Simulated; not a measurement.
**Geometry relaxation, with input and output: H$_{2}$**

System: H$_{2}$.
Method: RKS PBE0-D4/def2-TZVP.

Figures and captions count atoms from 1; the log counts them from 0 in places.

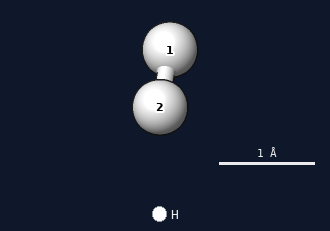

*The starting structure (ball-and-stick view, seen at an oblique angle; atoms are numbered from 1 in the order of the input).*

Input file
```yaml
crystal:
  periodic: [false, false, false]
  atoms:
    - {symbol: H, position_ang: [0.342490, -0.383673, 3.285159]}
    - {symbol: H, position_ang: [0.854946, -0.112497, 2.813767]}
basis:
  gaussian: {orbitals: def2-TZVP}
hamiltonian: {xc: pbe0, dispersion: d4}
relax: {f_tol: 0.005, max_steps: 200}
```

Machine: 8 threads of Intel Xeon @ 2.50GHz, 180 GiB of memory available, shared host.

Launched with:
```bash
dft run in.yaml --threads 8 --pin off --events-out ev --progress --plain --max-ram 19148MiB
```

The program's output
```
Functional definition: PBE0
  name "PBE0"
  cite "Adamo & Barone, J. Chem. Phys. 110, 6158 (1999) doi:10.1063/1.478522"
  cite "Perdew, Burke & Ernzerhof, Phys. Rev. Lett. 77, 3865 (1996) doi:10.1103/PhysRevLett.77.3865"
  parent pbe
  parameter a = 0.25
  parameter kappa = 0.804
  parameter beta = 0.06672455060314922
  exchange = (1 - a)*pbe_x(kappa = kappa, mu = beta*pi^2/3) + a*exact_x
  correlation = pbe_c(beta = beta)
88 factors; their error is unknown
mean field evaluation 1: about -31.7046 eV, gradient 5.0e0 eV
mean field evaluation 2: about -31.7888 eV, gradient 7.3e-1 eV
mean field evaluation 4: about -31.7886 eV, gradient 6.0e-2 eV
mean field evaluation 8: about -31.7886 eV, gradient 1.7e-5 eV
mean field -31.78862991 eV, -1.1682106022 hartree, gradient 1.7e-5 eV, S^2 0.000000; 0 other end points of the search recorded, 0 dependent functions left out
the calculation of the forces begins
reference -31.78864578 eV, -1.1682111854 hartree; 1, 1 occupied and 11, 11 virtual orbitals, 88 factors
relax step   1: F+E_penalty+E_count = -31.79023683 eV  Δ(F+E_penalty+E_count) = +0.000e0 eV  max|allowed force component| = 2.756e-2 eV/Å  Δτ_max = 0.0000 Å  (15 SCF iters, accepted)
these checks for a lower state are left out or cut short: starts, cluster_reference, orbital_swaps, neighbouring_geometries, increment
88 factors; their error is unknown
mean field -31.78865274 eV, -1.1682114410 hartree, gradient 7.9e-5 eV, S^2 0.000000; 0 other end points of the search recorded, 0 dependent functions left out
the calculation of the forces begins
reference -31.78866860 eV, -1.1682120239 hartree; 1, 1 occupied and 11, 11 virtual orbitals, 88 factors
relax step   2: F+E_penalty+E_count = -31.79025928 eV  Δ(F+E_penalty+E_count) = -2.245e-5 eV  max|allowed force component| = 6.744e-4 eV/Å  Δτ_max = 0.0005 Å  (12 SCF iters, accepted)
88 factors; their error is unknown
mean field evaluation 16: about -31.7887 eV, gradient 7.9e-5 eV
mean field -31.78865274 eV, -1.1682114410 hartree, gradient 7.9e-5 eV, S^2 0.000000; 1 other end points of the search recorded, 0 dependent functions left out
the calculation of the forces begins
reference -31.78866860 eV, -1.1682120239 hartree; 1, 1 occupied and 11, 11 virtual orbitals, 88 factors
Total energy: -31.79027515 eV, -1.1682710635 hartree
Atom 0 at     0.342864    -0.383475     3.284815 Å, force     0.000674     0.000357    -0.000620 eV/Å
Atom 1 at     0.854572    -0.112695     2.814111 Å, force    -0.000674    -0.000357     0.000620 eV/Å
Dipole moment:    -0.000000    -0.000000     0.000000 e Å
```

Trajectory as extended XYZ (Å, eV, eV/Å), 2 frames, from step=1 to step=2
```
2
Properties=species:S:1:pos:R:3:forces:R:3 step=1 energy=-31.79024
H     0.3425   -0.3837    3.2852    0.0276   0.0146  -0.0254
H     0.8549   -0.1125    2.8138   -0.0276  -0.0146   0.0254
2
Properties=species:S:1:pos:R:3:forces:R:3 step=2 energy=-31.79026
H     0.3429   -0.3835    3.2848    0.0007   0.0004  -0.0006
H     0.8546   -0.1127    2.8141   -0.0007  -0.0004   0.0006
```

Key numbers

- outcome: converged
- total energy: −31.7903 eV
- mean-field energy: −31.7887 eV
- dispersion energy: −0.0016 eV
- SCF solution under orbital rotations: stable
- largest force (length of the vector) at the end: 0.001 eV/Å
- dipole moment: 0.00 D
- wall time: 0.56 s (CPU time 0.77 s)
- peak memory: 0.73 GiB
